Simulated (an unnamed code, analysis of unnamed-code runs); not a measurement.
# A hop of Be in Be2C (Fm-3m), charge 0

How high is the barrier when Be changes place in Be2C (Fm-3m)? The case: V_Be hop (3.1 Å), charge 0, in a cell of 48 host atoms with 1 Be taken out.

Method: plane-wave PAW DFT, PBE; nudged elastic band between two relaxed defect structures, in the unnamed code.

## 1. The starting structure

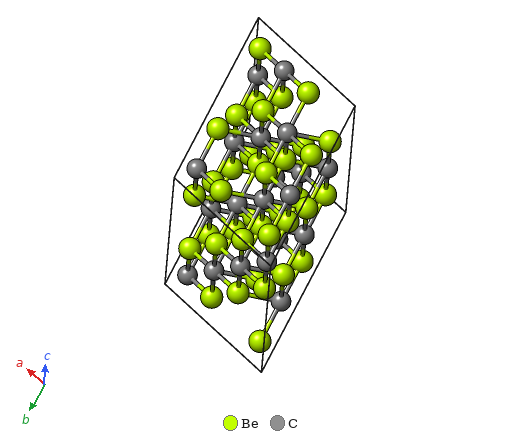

Start, viewed from a free direction; beryllium green, carbon grey. Some periodic images of atoms are drawn too.

The cell holds 47 atoms: 31 Be and 16 C. Its edges and angles: a = 7.497 Å, b = 7.497 Å, c = 7.497 Å, α = 109.5°, β = 109.5°, γ = 109.5°. It derives from Be2C (space group Fm-3m). Nearest the centre at fractional (0.125, 0.375, 0.250): C38 at 1.08 Å, Be2 at 1.53 Å, Be21 at 1.53 Å, Be18 at 1.53 Å, C45 at 2.42 Å, C37 at 2.42 Å, C34 at 2.42 Å, C32 at 2.42 Å.

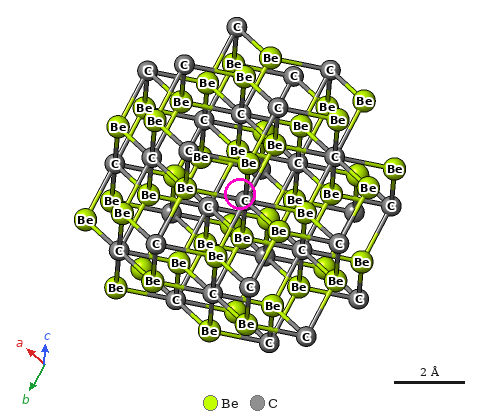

The atoms within 5 Å of the centre. A ring marks the middle of the ideal hop wherever no atom is near it.

The cell's shortest repeat is 7.5 Å.

## 2. Relaxation of the start point, charge 0

The ends come first: from an unrelaxed start the top is counted from too high an energy, and the barrier comes out too low. Small random displacements break the symmetry of the ideal sites, so that the defect can distort if it gains by it. A width of 0.01 eV lets levels that lie close at the Fermi energy share an electron.

A first try with fixed occupations did not converge, so this run has a small smearing.

Contents of q0.start_smeared/input.yaml:

```yaml
crystal:
  lattice:
    - [-4.32839412, 4.32839412, 4.32839412]
    - [4.32839412, -4.32839412, 4.32839412]
    - [4.32839412, 4.32839412, -4.32839412]
  atoms:
    - { symbol: Be, position: [0.0, 0.0, 0.25] }
    - { symbol: Be, position: [0.0, 0.25, 0.0] }
    - { symbol: Be, position: [0.0, 0.5, 0.75] }
    - { symbol: Be, position: [0.0, 0.75, 0.5] }
    - { symbol: Be, position: [0.25, 0.0, 0.0] }
    - { symbol: Be, position: [0.25, 0.25, 0.75] }
    - { symbol: Be, position: [0.25, 0.75, 0.25] }
    - { symbol: Be, position: [0.5, 0.0, 0.75] }
    - { symbol: Be, position: [0.5, 0.25, 0.5] }
    - { symbol: Be, position: [0.5, 0.5, 0.25] }
    - { symbol: Be, position: [0.5, 0.75, 0.0] }
    - { symbol: Be, position: [0.75, 0.0, 0.5] }
    - { symbol: Be, position: [0.75, 0.25, 0.25] }
    - { symbol: Be, position: [0.75, 0.5, 0.0] }
    - { symbol: Be, position: [0.75, 0.75, 0.75] }
    - { symbol: Be, position: [0.0, 0.0, 0.75] }
    - { symbol: Be, position: [0.0, 0.25, 0.5] }
    - { symbol: Be, position: [0.0, 0.5, 0.25] }
    - { symbol: Be, position: [0.0, 0.75, 0.0] }
    - { symbol: Be, position: [0.25, 0.0, 0.5] }
    - { symbol: Be, position: [0.25, 0.25, 0.25] }
    - { symbol: Be, position: [0.25, 0.5, 0.0] }
    - { symbol: Be, position: [0.25, 0.75, 0.75] }
    - { symbol: Be, position: [0.5, 0.0, 0.25] }
    - { symbol: Be, position: [0.5, 0.25, 0.0] }
    - { symbol: Be, position: [0.5, 0.5, 0.75] }
    - { symbol: Be, position: [0.5, 0.75, 0.5] }
    - { symbol: Be, position: [0.75, 0.0, 0.0] }
    - { symbol: Be, position: [0.75, 0.25, 0.75] }
    - { symbol: Be, position: [0.75, 0.5, 0.5] }
    - { symbol: Be, position: [0.75, 0.75, 0.25] }
    - { symbol: C, position: [0.0, 0.0, 0.0] }
    - { symbol: C, position: [0.0, 0.25, 0.75] }
    - { symbol: C, position: [0.0, 0.5, 0.5] }
    - { symbol: C, position: [0.0, 0.75, 0.25] }
    - { symbol: C, position: [0.25, 0.0, 0.75] }
    - { symbol: C, position: [0.25, 0.25, 0.5] }
    - { symbol: C, position: [0.25, 0.5, 0.25] }
    - { symbol: C, position: [0.25, 0.75, 0.0] }
    - { symbol: C, position: [0.5, 0.0, 0.5] }
    - { symbol: C, position: [0.5, 0.25, 0.25] }
    - { symbol: C, position: [0.5, 0.5, 0.0] }
    - { symbol: C, position: [0.5, 0.75, 0.75] }
    - { symbol: C, position: [0.75, 0.0, 0.25] }
    - { symbol: C, position: [0.75, 0.25, 0.0] }
    - { symbol: C, position: [0.75, 0.5, 0.75] }
    - { symbol: C, position: [0.75, 0.75, 0.5] }
basis:
  ecutwfc: 420
  xc_grid: 2
hamiltonian:
  xc: pbe
kpoints:
  mp_grid: { grid: [1, 1, 1] }
scf:
  occupations: { method: fermi_dirac, width: 0.01 }
  max_iter: 80
output:
  forces: true
relax:
  f_tol: 0.015
  max_steps: 70
  random_displacement: { amplitude: 0.03, seed: 2432 }
```

Run with:

```
$ dft run input.yaml --threads 4 --pin off --max-ram 7536MiB --backend cpu --events-out ev --progress --plain --runs-dir out
```

Numbers of over 12 decimals in the logs are rounded to 6 here.

Log:

```text
[... repeated set-up lines and file paths are left out, and long positions are rounded to six places ...]
The last accepted step is kept in <dir> (removed where the run ends without a failure and the disk answers)
Engine: dft, aarch64-unknown-linux-gnu
Pseudopotentials: kind: paw
Pseudopotential: Be, paw, valence charge 2, recommended cutoff 420 eV (normal), Be.paw
Pseudopotential: C, paw, valence charge 4, recommended cutoff 420 eV (normal), C.paw
Functional definition: PBE
  parameter kappa = 0.804
  parameter beta = 0.066725
  exchange = pbe_x(kappa = kappa, mu = beta*pi^2/3)
  correlation = pbe_c(beta = beta)
Crystal: 47 atoms, lattice volume = 324.370 Å³
Basis set: ecut = 420 eV, 6363 PW (Γ), exchange–correlation on 108×108×108 points (8 copies of the dense FFT grid, shifted against one another)
Bands: 110, of which v1, the nominal top of the filled ones, is band 63 counted from 1 (62 counted from 0)
Symmetry: 1 space group operations
k-points: 1
Non-local potential: Be, projectors of the file, l = 0: 2, l = 1: 2, l = 2: 1
Non-local potential: C, projectors of the file, l = 0: 2, l = 1: 2, l = 2: 1
PAW form: soft (Blöchl's): semilocal exchange-correlation on the pseudo side does not see the compensation charge
PAW one-centre angular grid: Be, 110 points (default); XC on 64 Gauss nodes
PAW one-centre angular grid: C, 110 points (default); XC on 64 Gauss nodes
Initial density: superposition of atomic densities (neutral atoms: chi_scale 0, normalization atom), corrected by the library's trained network
Initial wavefunctions: pseudopotential atomic-orbital guess
Functional: x = pbe(κ = 0.804, μ = 0.219515), c = pbe(β = 0.066725)
SCF iter   1: F=—  HF=-6895.495350 eV  |F-HF|=—  |Δ(HF+E_count)|=         —  Δρ=9.57e-3  dr2=2.58e-1  ethr=1.77e-3  ⟨swp⟩=9.0  Hψ=697  notcnv=0  defer=18
preconditioner: auto → Resta (q_TF=auto, 2.330 Å⁻¹)  ε∞=4.2  [insulator: Δε(μ)=0.044 eV  Ē_g=12.919 eV  σ=0.010 eV  W_gap=0.80  n_scr=78 (ndim 8)  ℏωp=23.1 eV  f_vac=0.000  D(μ)=36.61/eV (n_scr^D=530)  ε∞_Penn≈4.2]
SCF iter   2: F=—  HF=-6895.448713 eV  |F-HF|=—  |Δ(HF+E_count)|=   4.66e-2  Δρ=3.62e-3  dr2=3.16e-2  ethr=2.05e-4  ⟨swp⟩=2.0  Hψ=128  notcnv=0  defer=27
SCF iter   3: F=—  HF=-6895.445627 eV  |F-HF|=—  |Δ(HF+E_count)|=   3.09e-3  Δρ=1.41e-3  dr2=6.39e-3  ethr=2.50e-5  ⟨swp⟩=1.0  Hψ=70  notcnv=0  defer=40
SCF iter   4: F=—  HF=-6895.445092 eV  |F-HF|=—  |Δ(HF+E_count)|=   5.35e-4  Δρ=6.40e-4  dr2=1.28e-3  ethr=5.07e-6  ⟨swp⟩=1.0  Hψ=70  notcnv=0  defer=40
SCF iter   5: F=—  HF=-6895.445031 eV  |F-HF|=—  |Δ(HF+E_count)|=   6.10e-5  Δρ=3.92e-4  dr2=3.61e-4  ethr=1.02e-6  ⟨swp⟩=3.0  Hψ=123  notcnv=0  defer=40
SCF iter   6: F=—  HF=-6895.445043 eV  |F-HF|=—  |Δ(HF+E_count)|=   1.22e-5  Δρ=1.40e-4  dr2=5.01e-5  ethr=2.86e-7  ⟨swp⟩=1.0  Hψ=70  notcnv=0  defer=40
SCF iter   7: F=—  HF=-6895.445050 eV  |F-HF|=—  |Δ(HF+E_count)|=   7.38e-6  Δρ=1.47e-4  dr2=5.31e-5  ethr=3.98e-8  ⟨swp⟩=3.0  Hψ=132  notcnv=0  defer=40
SCF iter   8: F=—  HF=-6895.445047 eV  |F-HF|=—  |Δ(HF+E_count)|=   2.86e-6  Δρ=8.50e-5  dr2=1.81e-5  ethr=3.98e-8  ⟨swp⟩=1.0  Hψ=70  notcnv=0  defer=40
SCF iter   9: F=-6895.445044 eV  HF=-6895.445046 eV  |F-HF|=1.51e-6  |Δ(HF+E_count)|=   1.40e-6  Δρ=2.97e-5  dr2=2.27e-6  ethr=4.46e-9  ⟨swp⟩=2.0  Hψ=247  notcnv=0
SCF 1 converged in 9 iterations: F = -6895.445044 eV  dr2 = 2.27e-6
  greatest PAW one-centre occupation: 0.623 electrons in one spin orbital (limit 2), on the C atom at site 42 (counted from 0), in its partial waves of l = 0
relax step   1: F+E_penalty+E_count = -6895.44504449 eV  Δ(F+E_penalty+E_count) = +0.000e0 eV  max|allowed force component| = 1.738e0 eV/Å  Δτ_max = 0.0000 Å  (9 SCF iters, dr2 threshold 5.63e-6 eV, accepted)
[... the SCF cycles and remarks between the steps are left out from here to the last step ...]
relax step   2: F+E_penalty+E_count = -6896.45786442 eV  Δ(F+E_penalty+E_count) = -1.013e0 eV  max|allowed force component| = 8.913e-1 eV/Å  Δτ_max = 0.0872 Å  (7 SCF iters, dr2 threshold 1.00e-4 eV, accepted)
relax step   3: F+E_penalty+E_count = -6896.59011332 eV  Δ(F+E_penalty+E_count) = -1.322e-1 eV  max|allowed force component| = 6.832e-1 eV/Å  Δτ_max = 0.2000 Å  (6 SCF iters, dr2 threshold 4.96e-5 eV, accepted)
relax step   4: F+E_penalty+E_count = -6896.86388176 eV  Δ(F+E_penalty+E_count) = -2.738e-1 eV  max|allowed force component| = 1.466e-1 eV/Å  Δτ_max = 0.0931 Å  (5 SCF iters, dr2 threshold 1.00e-4 eV, accepted)
relax step   5: F+E_penalty+E_count = -6896.88205411 eV  Δ(F+E_penalty+E_count) = -1.817e-2 eV  max|allowed force component| = 3.847e-2 eV/Å  Δτ_max = 0.0166 Å  (5 SCF iters, dr2 threshold 1.34e-6 eV, accepted)
relax step   6: F+E_penalty+E_count = -6896.88344629 eV  Δ(F+E_penalty+E_count) = -1.392e-3 eV  max|allowed force component| = 2.823e-2 eV/Å  Δτ_max = 0.0044 Å  (5 SCF iters, accepted)
SCF iter   1: F=—  HF=-6896.883983 eV  |F-HF|=—  |Δ(HF+E_count)|=         —  Δρ=4.98e-4  dr2=6.62e-4  ethr=6.23e-6  ⟨swp⟩=3.0  Hψ=208  notcnv=0  defer=40
SCF iter   2: F=—  HF=-6896.883801 eV  |F-HF|=—  |Δ(HF+E_count)|=   1.83e-4  Δρ=1.64e-4  dr2=7.67e-5  ethr=5.25e-7  ⟨swp⟩=1.0  Hψ=127  notcnv=0  defer=40
SCF iter   3: F=—  HF=-6896.883760 eV  |F-HF|=—  |Δ(HF+E_count)|=   4.05e-5  Δρ=4.13e-5  dr2=6.86e-6  ethr=6.09e-8  ⟨swp⟩=3.0  Hψ=132  notcnv=0  defer=40
SCF iter   4: F=—  HF=-6896.883758 eV  |F-HF|=—  |Δ(HF+E_count)|=   1.73e-6  Δρ=1.58e-5  dr2=5.27e-7  ethr=5.45e-9  ⟨swp⟩=3.0  Hψ=132  notcnv=0  defer=40
SCF iter   5: F=-6896.883758 eV  HF=-6896.883758 eV  |F-HF|=2.13e-8  |Δ(HF+E_count)|=   8.63e-8  Δρ=2.85e-6  dr2=3.10e-8  ethr=7.94e-11  ⟨swp⟩=4.0  Hψ=281  notcnv=0
SCF 7 converged in 5 iterations: F = -6896.883758 eV  dr2 = 3.10e-8
relax step   7: F+E_penalty+E_count = -6896.88375826 eV  Δ(F+E_penalty+E_count) = -3.120e-4 eV  max|allowed force component| = 1.049e-2 eV/Å  Δτ_max = 0.0048 Å  (5 SCF iters, accepted)
SCF converged after 5 iterations
Free energy (F): -6896.883758 eV
Harris-Foulkes:  -6896.883758 eV  (|F-HF|=2.13e-8)
Internal energy: -6896.883733 eV  (E = F + TS)
E sigma→0 (E₀):  -6896.883746 eV
Entropy (-TS):   -0.000025 eV (-0.001 meV/atom)
Fermi energy:    9.434549 eV
--- Per-component energies (eV) ---
  E_band       = 373.101243
  E_kinetic    = 2141.256422
  E_local      = -1454.327595  (includes V_loc(G=0)·N_el)
  E_nonlocal   = 558.960084
  E_hartree    = 452.839005
  E_xc         = -1404.212664
  E_vxc        = -1627.793400  (∫ρ·V_xc dr)
  E_paw        = -3434.638014  (= ΣΔE_a)
  E_vpaw       = -150.672481  (= ΣTr[D̂ρ^β])
  E_aug_tail   = 0.000114  (compensation charges beyond the density's cutoff)
  E_ewald      = -3756.761086
  E_smearing   = -0.000025  (= −TS)
  E_closure    = -0.000000  (closes the sum)
  Σ components = -6896.883758   (vs F -6896.883758, Δ=0.00e0)
--- Forces (eV/Å), atoms counted from 1 ---
  atom   1  Be     0.00084335    -0.00391525    -0.00267918
  atom   2  Be     0.00285181     0.00493558     0.00372583
  [... 14 atoms left out ...]
  atom  17  Be     0.00127955    -0.00436729    -0.00293691
  atom  18  Be    -0.00311159    -0.00090644     0.00224898
  [... 2 atoms left out ...]
  atom  21  Be    -0.00072043    -0.00516639     0.00452812
  atom  22  Be    -0.00372876    -0.00178077    -0.00375332
  [... 9 atoms left out ...]
  atom  32  C      0.00274125    -0.00119806     0.00280366
  [... 1 atom left out ...]
  atom  34  C     -0.00202278     0.00128151     0.00157656
  [... 2 atoms left out ...]
  atom  37  C      0.00017938     0.00211534    -0.00062525
  atom  38  C      0.00124255    -0.00067026    -0.00372127
  [... 6 atoms left out ...]
  atom  45  C     -0.00084832     0.00379885     0.00020284
  [... 2 atoms left out ...]
  max |Σ_I F_I| component: 3.59e-5 eV/Å
--- Relaxed structure (7 steps of the walk, 7 accepted, 0 SCFs on fresh bases) ---
  F+E_penalty+E_count = -6896.88375826 eV   max|allowed force component| = 1.049e-2 eV/Å
  atoms:
    - { symbol: Be, position: [0.001567, -0.001412, 0.251447] }
    - { symbol: Be, position: [0.001493, 0.251158, -0.001238] }
    [... 14 atoms left out ...]
    - { symbol: Be, position: [0.024422, 0.274070, 0.503015] }
    - { symbol: Be, position: [0.024479, 0.502802, 0.274394] }
    [... 2 atoms left out ...]
    - { symbol: Be, position: [0.253117, 0.274050, 0.274309] }
    - { symbol: Be, position: [0.253149, 0.502790, -0.001092] }
    [... 9 atoms left out ...]
    - { symbol: C, position: [0.000766, 0.001196, 0.001460] }
    [... 1 atom left out ...]
    - { symbol: C, position: [-0.014265, 0.499083, 0.499331] }
    [... 2 atoms left out ...]
    - { symbol: C, position: [0.249413, 0.235455, 0.499309] }
    - { symbol: C, position: [0.249460, 0.499096, 0.235640] }
    [... 6 atoms left out ...]
    - { symbol: C, position: [0.751557, 0.250439, 0.001461] }
    [... 2 atoms left out ...]
```

The job ended after 7.6 s (4 threads of Arm Neoverse V1, shared host; peak memory 0.44 GiB; 27 s of CPU time).

Step by step:

```tsv
step	energy less that of the first step (eV)	largest force component (eV/Å)
1	0.0000	1.7377
2	-1.0128	0.8913
3	-1.1451	0.6832
4	-1.4188	0.1466
5	-1.4370	0.0385
6	-1.4384	0.0282
7	-1.4387	0.0105
```

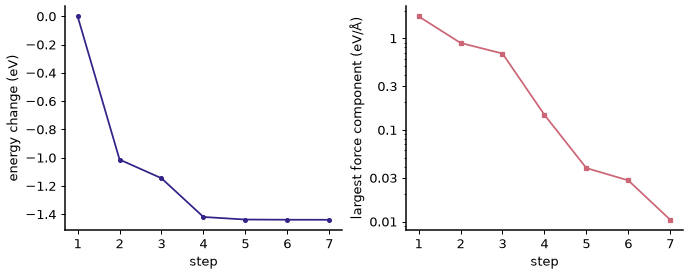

Energy and largest force along the relaxation.

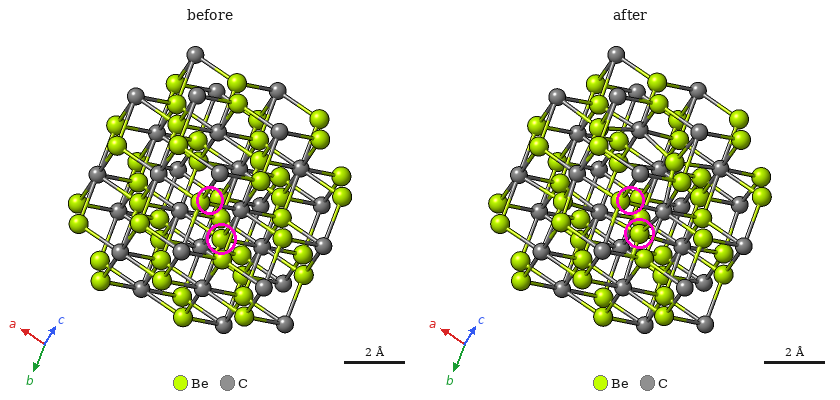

Before and after: the atoms that start within 5 Å of the centre. Be18, which moves most, is ringed if it is among them. A ring with no atom in it marks the middle of the ideal hop.

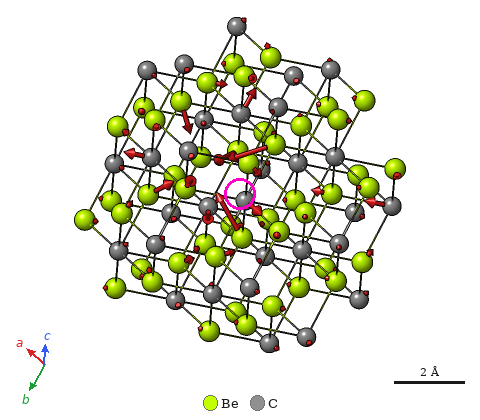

Displacements in the relaxation from the typed sites near the centre, exaggerated, the mean shift taken out; the longest in the cell stands for 0.20 Å. A ring marks the middle of the ideal hop wherever no atom is near it.

The atoms that moved most (Å, from the sites as typed, ahead of the random displacement, the mean shift of all atoms taken out):

```tsv
atom	dx	dy	dz	length
Be18	0.014	0.199	0.014	0.200
Be17	0.014	0.014	0.198	0.199
Be21	0.198	0.014	0.014	0.199
Be23	-0.115	0.012	0.012	0.116
Be27	0.012	0.012	-0.115	0.116
Be26	0.012	-0.114	0.012	0.115
C38	-0.062	-0.061	0.057	0.104
C34	0.057	-0.061	-0.062	0.104
```

Neighbours of Be2 at the end:

```tsv
atom	distance (Å)
C38	1.833
C33	1.874
C45	1.879
C32	1.879
Be29	2.146
Be16	2.146
Be28	2.147
Be22	2.178
Be21	2.192
Be18	2.192
```

Read from the output:

| Quantity | Value |
| --- | --- |
| free energy | -6896.8838 eV |
| largest move from the ideal geometry of this structure, a common shift of the far atoms taken out | 0.2042 Å |

The relaxation gained 1.439 eV and ended with a largest force component of 0.010 eV/Å.

(Continued in part 2 of 4.)

[Logs are printed without paths, hosts, clocks, repeated set-up lines and the standing remarks that a program may print on its own settings, such as how far it seeks lower states.]

[Hosts, paths, dates, database ids (printed as entryN), source tags and the programs' standing remarks are cut or masked in the printed files.]
